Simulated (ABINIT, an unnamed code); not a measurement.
# A GW chain in ABINIT: BaO (Fm-3m)

Aim: the G0W0 gap of BaO (Fm-3m) on PBE, step by step.

Program: ABINIT 10.8.3. Level of theory: PBE and many-body steps on it, plane waves. Results are calculated unless marked as measured.

The database entry behind the starting cell differs from later determinations by our own check (about 0.7 % short), so it need not match the best structure at ambient conditions.

## (1) The starting structure

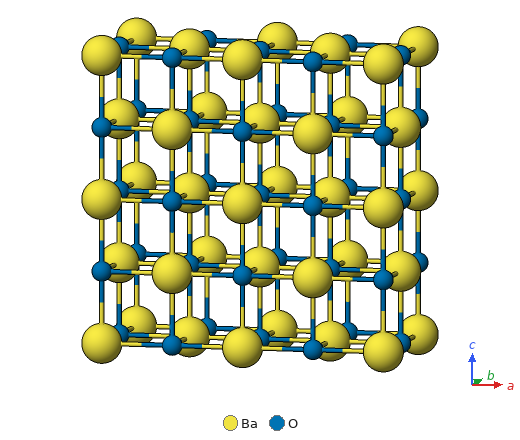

The cell as given, slightly off an axis (barium yellow, oxygen blue). 2×1×2 cells are drawn. This picture shows the conventional cell, with its axes. Some periodic images of atoms are drawn too.

The cell and positions come from the Crystallography Open Database and are kept as given unless a step says otherwise. Spin-orbit coupling is left out unless a step names it.

## (2) Ground state

This step: ABINIT 10.8.3; DFT, PBE, plane waves, norm-conserving pseudopotentials.

The ground-state density comes first.

The input, run.abi:

```
acell 3*1.0 Angstrom
rprim 
  -0.000000000000 2.750000000000 2.750000000000
  2.750000000000 -0.000000000000 2.750000000000
  2.750000000000 2.750000000000 -0.000000000000
ntypat 2
znucl 56 8
natom 2
typat 1 2
xred 
  0.000000000000 0.000000000000 0.000000000000
  0.500000000000 0.500000000000 0.500000000000
pp_dirpath "pseudos"
pseudos "Ba.upf, O.upf"
ecut 36
ngkpt 6 6 6
nshiftk 1
shiftk 0 0 0
kptopt 1
chksymbreak 0
nband 13
occopt 1
tolvrs 1e-10
nstep 60
prtwf 0
optforces 0
optstress 0
indata_prefix "in"
outdata_prefix "out"
tmpdata_prefix "tmp"
```

Run with:

```console
$ OMP_NUM_THREADS=1 mpirun -n 8 abinit run.abi > log
```

Numbers of over 12 decimals in the logs are rounded to 6 here.

The program printed:

```text
.Version 10.8.3 of ABINIT. v10.8.2 released Aug 2026.

 Symmetries : space group Fm -3 m (#225); Bravais cF (face-center cubic)
================================================================================
 Values of the parameters that define the memory need of the present run
     intxc =       0    ionmov =       0      iscf =       7    lmnmax =       6
     lnmax =       6     mgfft =      40  mpssoang =       3    mqgrid =    3001
     natom =       2  nloc_mem =       1    nspden =       1   nspinor =       1
    nsppol =       1      nsym =      48    n1xccc =    2501    ntypat =       2
    occopt =       1   xclevel =       2
-    mband =          13        mffmem =           1         mkmem =           2
       mpw =        2909          nfft =       64000          nkpt =          16
================================================================================
  Rough estimation (10% accuracy) of disk space for files :
================================================================================

--------------------------------------------------------------------------------
------------- Echo of variables that govern the present computation ------------
--------------------------------------------------------------------------------
 -outvars: echo values of preprocessed input variables --------
            acell      1.8897261259E+00  1.8897261259E+00  1.8897261259E+00 Bohr

      chksymbreak           0
             ecut      3.60000000E+01 Hartree
-          fftalg         312

              ixc     -101130
              kpt      0.00000000E+00  0.00000000E+00  0.00000000E+00
                       1.66666667E-01  0.00000000E+00  0.00000000E+00
                       3.33333333E-01  0.00000000E+00  0.00000000E+00
                       5.00000000E-01  0.00000000E+00  0.00000000E+00
                       1.66666667E-01  1.66666667E-01  0.00000000E+00
                       3.33333333E-01  1.66666667E-01  0.00000000E+00
                       5.00000000E-01  1.66666667E-01  0.00000000E+00
                      -3.33333333E-01  1.66666667E-01  0.00000000E+00
                      -1.66666667E-01  1.66666667E-01  0.00000000E+00
   [... 5 further rows ...]
                      -3.33333333E-01  3.33333333E-01  1.66666667E-01
                      -3.33333333E-01  5.00000000E-01  1.66666667E-01
         kptrlatt        6    0    0      0    6    0      0    0    6
          kptrlen      4.40958592E+01
P           mkmem           2
            natom           2
            nband          13
            ngfft          40      40      40
             nkpt          16
            nstep          60
             nsym          48
           ntypat           2
              occ      2.000000  2.000000  2.000000  2.000000  2.000000  2.000000
                       2.000000  2.000000  0.000000  0.000000  0.000000  0.000000
                       0.000000
        optforces           0
        optstress           0
            prtwf           0
            rprim     -0.0000000000E+00  2.7500000000E+00  2.7500000000E+00
[...]
spgroup         225

           tolvrs      1.00000000E-10

             xred      0.0000000000E+00  0.0000000000E+00  0.0000000000E+00
[...]
znucl       56.00000    8.00000

================================================================================

 chkinp: Checking input parameters for consistency.

================================================================================
== DATASET  1 ==================================================================
-   mpi_nproc: 8, omp_nthreads: 1 (-1 if OMP is not activated)

--- !DatasetInfo
iteration_state: {dtset: 1, }
dimensions: {natom: 2, nkpt: 16, mband: 13, nsppol: 1, nspinor: 1, nspden: 1, mpw: 2909, }
cutoff_energies: {ecut:  36.0, pawecutdg:  -1.0, }
electrons: {nelect:   1.60000000E+01, charge:   0.00000000E+00, occopt:   1.00000000E+00, tsmear:   1.00000000E-02, }

 Real(R)+Recip(G) space primitive vectors, cartesian coordinates (Bohr,Bohr^-1):
 R(1)=  0.0000000  5.1967468  5.1967468  G(1)= -0.0962140  0.0962140  0.0962140
 R(2)=  5.1967468  0.0000000  5.1967468  G(2)=  0.0962140 -0.0962140  0.0962140
 R(3)=  5.1967468  5.1967468  0.0000000  G(3)=  0.0962140  0.0962140 -0.0962140
 Unit cell volume ucvol=  2.8068854E+02 bohr^3
 Angles (23,13,12)=  6.00000000E+01  6.00000000E+01  6.00000000E+01 degrees

 getcut: wavevector=  0.0000  0.0000  0.0000  ngfft=  40  40  40
         ecut(hartree)=     36.000   => boxcut(ratio)=   2.01510

--- Pseudopotential description ------------------------------------------------
- Ba Generated using ONCVPSP code by D. R. Hamann
- 56.00000  10.00000  171031                  znucl, zion, pspdat
12 -101130 2 -1 1958                          pspcod,pspxc,lmax,lloc,mmax
     nproj     2     2     2
  pspatm : epsatm=   26.75150155
         --- l  ekb(1:nproj) -->
[...]
pspatm: atomic psp has been read  and splines computed

- O Generated using ONCVPSP code by D. R. Hamann
-  8.00000   6.00000  171031                  znucl, zion, pspdat
12 -101130 2 -1 936                           pspcod,pspxc,lmax,lloc,mmax
     nproj     2     2     1
  pspatm : epsatm=    6.19545534
         --- l  ekb(1:nproj) -->
[...]
1   -4.717130   -1.149271
             2   -1.331955
 pspatm: atomic psp has been read  and splines computed

   5.27151310E+02                                ecore*ucvol(ha*bohr**3)
--------------------------------------------------------------------------------

_setup2: Arith. and geom. avg. npw (full set) are    2900.005    2899.988

================================================================================

--- !BeginCycle
iteration_state: {dtset: 1, }
solver: {iscf: 7, nstep: 60, nline: 4, wfoptalg: 0, }
tolerances: {tolvrs: 1.00E-10, }

     iter   Etot(hartree)      deltaE(h)  residm     vres2
 ETOT  1  -44.487577563785    -4.449E+01 7.213E-02 1.120E+03
 ETOT  2  -43.827900146011     6.597E-01 8.199E-03 3.519E+03
 ETOT  3  -44.693529551124    -8.656E-01 1.641E-02 1.480E+02
 ETOT  4  -44.728705945606    -3.518E-02 5.119E-03 2.986E+00
 ETOT  5  -44.727461986623     1.244E-03 8.889E-04 6.907E+00
 ETOT  6  -44.729011681466    -1.550E-03 1.683E-03 4.137E-01
 ETOT  7  -44.729060984945    -4.930E-05 1.904E-04 1.923E-01
 ETOT  8  -44.729101488383    -4.050E-05 1.233E-04 5.509E-03
 ETOT  9  -44.729102666763    -1.178E-06 4.333E-05 2.844E-05
 ETOT 10  -44.729102668945    -2.182E-09 2.038E-05 9.078E-07
 ETOT 11  -44.729102669157    -2.116E-10 7.665E-06 1.389E-08
 ETOT 12  -44.729102669159    -2.075E-12 6.107E-06 5.020E-12

 At SCF step   12       vres2   =  5.02E-12 < tolvrs=  1.00E-10 =>converged.

--- !ResultsGS
iteration_state: {dtset: 1, }
comment   : Summary of ground state results
lattice_vectors:
- [ -0.0000000,   5.1967468,   5.1967468, ]
- [  5.1967468,  -0.0000000,   5.1967468, ]
- [  5.1967468,   5.1967468,  -0.0000000, ]
lattice_lengths: [   7.34931,    7.34931,    7.34931, ]
lattice_angles: [ 60.000,  60.000,  60.000, ] # degrees, (23, 13, 12)
lattice_volume:   2.8068854E+02
convergence: {deltae: -2.075E-12, res2:  5.020E-12, residm:  6.107E-06, diffor:  0.000E+00, }
etotal    :  -4.47291027E+01
entropy   :   0.00000000E+00
fermie    :   2.12211073E-01
cartesian_stress_tensor: null
pressure_GPa: null
xred      :
- [  0.0000E+00,   0.0000E+00,   0.0000E+00, Ba]
- [  5.0000E-01,   5.0000E-01,   5.0000E-01,  O]
cartesian_forces: null
force_length_stats: {min: null, max: null, mean: null, }

 Integrated electronic density in atomic spheres:
 ------------------------------------------------
 Atom  Sphere_radius  Integrated_density
    1        2.00000          5.29928117
    2        2.00000          6.08011629
================================================================================

 ----iterations are completed or convergence reached----

 Mean square residual over all n,k,spin=   47.100E-09; max=  61.067E-07
 reduced coordinates (array xred) for    2 atoms
       0.000000000000      0.000000000000      0.000000000000
       0.500000000000      0.500000000000      0.500000000000
 rms dE/dt=  0.0000E+00; max dE/dt=  0.0000E+00; dE/dt below (all hartree)
    1       0.000000000000      0.000000000000      0.000000000000
    2       0.000000000000      0.000000000000      0.000000000000

 cartesian coordinates (angstrom) at end:
    1      0.000000     0.000000     0.000000
    2      2.750000     2.750000     2.750000
 length scales=  1.889726125908  1.889726125908  1.889726125908 bohr
              =  1.000000000000  1.000000000000  1.000000000000 angstroms
 prteigrs : about to open file out_EIG
 Fermi (or HOMO) energy (hartree) =   0.21221   Average Vxc (hartree)=  -0.36572
 Eigenvalues (hartree) for nkpt=  16  k points:
 kpt#   1, nband= 13, wtk=  0.00463, kpt=  0.0000  0.0000  0.0000 (reduced coord)
  -0.73980   -0.34032   -0.16861   -0.16861   -0.16861    0.19608    0.19608    0.19608
   0.34664    0.38498    0.38498    0.38498    0.47026
 prteigrs : prtvol=0 or 1, do not print more k-points.

--- !EnergyTerms
iteration_state     : {dtset: 1, }
comment             : Components of total free energy in Hartree
kinetic             :  1.75934969348282E+01
hartree             :  7.14993714709750E+00
xc                  : -1.09334122506975E+01
Ewald energy        : -3.62875665574323E+01
psp_core            :  1.87806496535707E+00
local_psp           : -2.50878978389847E+01
non_local_psp       :  9.58274930672653E-01
total_energy        : -4.47291026691590E+01
total_energy_eV     : -1.21714088916662E+03
band_energy         : -2.22540400490925E+00

== END DATASET(S) ==============================================================
================================================================================

 -outvars: echo values of variables after computation  --------
           etotal     -4.4729102669E+01
            nband          13
             nkpt          16
          spgroup         225
 [... the other variables as echoed above ...]

 Calculation completed.
```

Elapsed: 4.8 s, on 8 MPI ranks of Intel Xeon Platinum 8488C (Sapphire Rapids), shared host; peak memory 0.62 GiB; 37 s of CPU time.

This step gave:

```
total energy               : -1217.1409 eV
gap                        : 1.939 eV
k of the valence top       : 0.5, 0.5, 0
k of the conduction bottom : 0.5, 0.5, 0
least direct gap           : 1.939 eV
```

The gap is direct, at (0.500, 0.500, 0.000).

(Part 1 of 3 ends here.)

[Paths, hosts, dates, memory and timing lines, banners, echoed tables and standing remarks are left out of the program output.]

[Logs are printed without paths, hosts, clocks, repeated set-up lines and the standing remarks that a program may print on its own settings, such as how far it seeks lower states.]

[Runs of the session that timed out or met a known fault of the program may be left out.]

[Hosts, paths, dates, database ids (printed as entryN), source tags and the programs' standing remarks are cut or masked in the printed files.]

[G0W0 gaps are taken among the corrected bands and points alone; a level outside them can change the order at an edge.]

[Where the unnamed code stands beside ABINIT at settings called matched, ABINIT's density can come from a denser mesh and the files from another edition; pairs whose starting gaps differed by over 0.03 eV were left out, so agreement reads better than it is.]
